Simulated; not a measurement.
# Phonon dispersion of AgBr

AgBr, cubic, space group Fm3̄m (No. 225); a = 5.584 Å. The plot shows phonons computed with LDA by linear response on a 4 × 4 × 4 mesh of wavevectors (a plane-wave cutoff of 420 eV and 12 × 12 × 12 k-points), at the computed lattice constants. The density of states is smoothed a little.

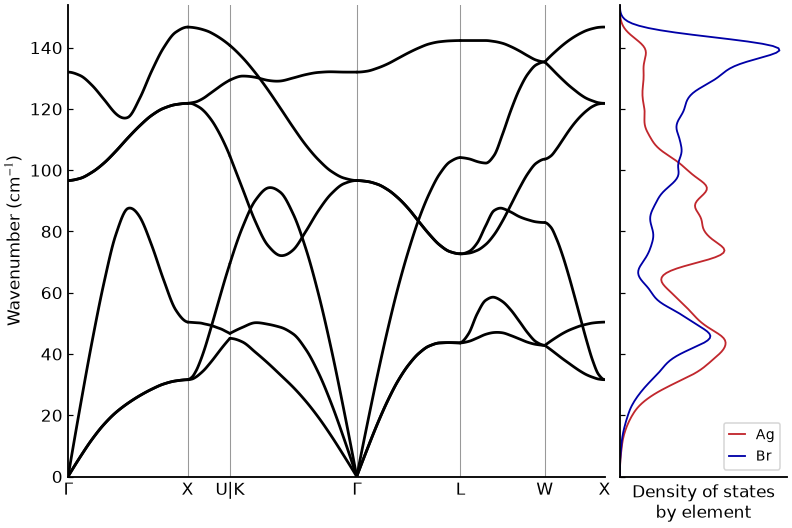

**What is the highest frequency on the path, in cm⁻¹ and in THz?** 147 cm⁻¹, which is 4.40 THz.

**Which of the acoustic branches coincide along a line from Γ?** Along Γ–X, for example, the two lowest branches coincide: they are the transverse acoustic pair, which reaches 31.6 cm⁻¹ at X.

**How many atoms does the primitive cell hold, judging by the number of branches?** Two: there are 6 branches, three for each atom.

**What do the slopes of the acoustic branches at Γ tell?** The slopes of the acoustic branches next to Γ give speeds of sound towards X of 1.1 km/s for the two transverse waves and 3.8 km/s for the longitudinal one.

The LO–TO splitting is included. It puts the highest mode at Γ, approached from X, at 132 cm⁻¹; without it all modes there would lie at 96.6 cm⁻¹ or below.

Measured cost: 3 min on 4 threads of Intel Xeon Platinum 8488C (Sapphire Rapids), shared host (DFPT phonons, LDA, AgBr, 2 atoms, k-mesh 12×12×12, cutoff 420 eV, q-mesh 4×4×4).
